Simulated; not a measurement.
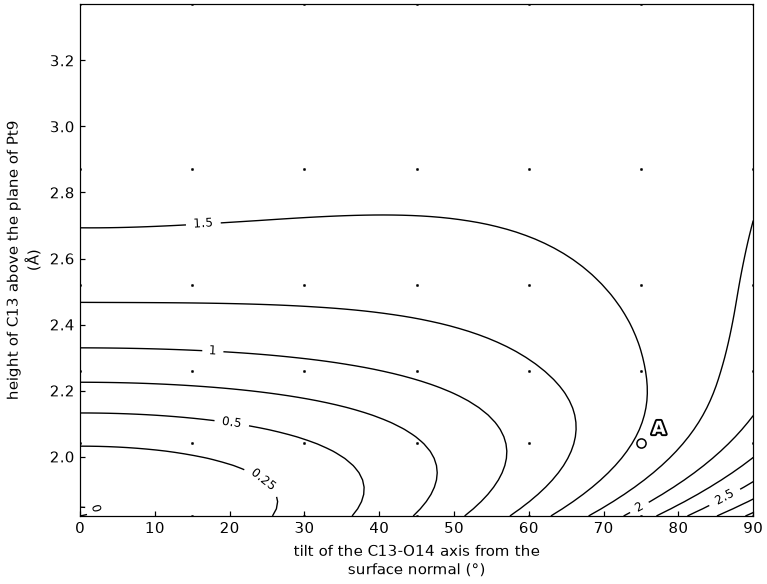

CO on a Pt(100) slab cut from the Fm-3m phase, its upper half relaxed before the scan (12 atoms of substrate and one adsorbate in a 2 × 2 cell). 
- CO stands on one site of a rigid substrate while its tilt and height are varied at a fixed bond length; it sits over a top site over Pt9, heights counted from the top plane, tilted towards the diagonal of the 1 × 1 surface cell.
- Coordinates scanned: (1) tilt of the C13-O14 axis from the surface normal; (2) height of C13 above the plane of Pt9.
- The scan uses a 7 × 6 grid.
- Points are written as (first, second).
- All energies are given in eV relative to the lowest grid point.
- Level of theory: DFT PBE, scalar-relativistic, plane waves, PAW. Settings: cutoff 420 eV, k-mesh 5×5×1, gaussian smearing 0.1 eV, no spin polarisation.

Drawn: contour lines labelled in eV, dots at the grid points, the point A. Between grid points the surface is interpolated.

> Which way does the force act at A, and how strong is it?

A, at (75°, 2.04 Å), is not a stationary point. The computed force is 0.035 eV for each degree towards smaller values of the first coordinate and 0.95 eV for each Å towards larger values of the second coordinate.

PAW datasets: the set soft_1.

Cost: the run behind this (14 atoms in its input) took 41 min (wall time) on 4 threads of Arm Neoverse N1. Command: `dft run input.yaml --threads 4 --pin off --max-ram 12288MiB --backend cpu --events-out ev --progress --plain --runs-dir out`. The host was shared, and the program was a development build.
